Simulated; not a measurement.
Consider CrI2 monolayer.

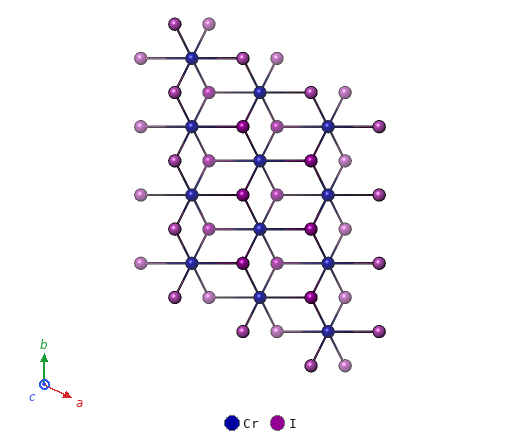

The structure (chromium blue, iodine purple). 2×3×1 cells are drawn. Some periodic images of atoms are drawn too.

The cell holds 3 atoms: 1 Cr and 2 I. Cell: a = 4.403 Å, b = 3.947 Å, c = 18.266 Å, α = 90.0°, β = 90.0°, γ = 116.6°. It derives from CrI2. one layer cut from the bulk crystal, unrelaxed, 15 A of vacuum. Vacuum lies along c.

```xyz
3
Lattice="4.4025 0.0000 0.0000 -1.7693 3.5282 0.0000 0.0000 0.0000 18.2658" Properties=species:S:1:pos:R:3
Cr    0.0000    0.0000    9.1329
I    -0.0042    2.2056    7.5000
I     2.6375    1.3226   10.7658
```

Method: PBEsol with U = 2.1 eV on Cr d; plane-wave spin-polarised DFT, collinear, PAW, self-consistent single point; PAW set soft_1. Settings: cutoff 420 eV, 6×6×1 k-mesh, Fermi-Dirac occupations, smearing width 0.1 eV, initial order ferro +, supercell matrix ([1, 0, 0], [0, 1, 0], [0, 0, 1]), start orbitals atoms, PAW set soft 1, starting moments 3 0 0 μB. The run is spin-polarised. Functional: PBEsol with U = 2.1 eV on Cr d.

Q: Give the site moment at this level of theory.

The site moments add up to 3.59 μB, near the cell's 4.00 μB; the rest lies between the atoms. Symmetry leaves 2 kinds of site among the 3 atoms, and equivalent atoms carry values of equal size. Of the site moment by atom, the largest in size is 3.72 μB, on Cr1.

Site moment by atom:

| atom | site moment (μB) |
| --- | --- |
| Cr1 | 3.72 |
| I2 | -0.07 |
| I3 | -0.07 |

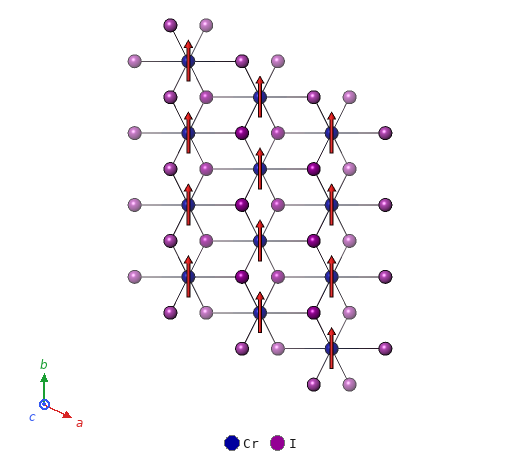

Site moment as arrows, the longest 3.72 μB. Up and down stand for the sign. Arrows give size and sign along the axis of quantisation, drawn up and down the page. 2×3×1 cells are drawn.

The run (SCF, PBEsol+U, spin-polarised, CrI2, 3 atoms, k-mesh 6×6×1, cutoff 420 eV) took 4 s on 4 threads of Arm Neoverse V2, shared host.

[Logs and program files are shortened in this print: banners, set-up blocks, solver, clock and traceback lines can be left out without a mark of their own.]

[Logs are printed without paths, hosts, clocks, repeated set-up lines and the standing remarks that a program may print on its own settings, such as how far it seeks lower states.]

[Hosts, paths, dates, database ids (printed as entryN), source tags and the programs' standing remarks are cut or masked in the printed files.]

[Where a cell is said to come from a database of computed structures, the database is the Materials Project.]
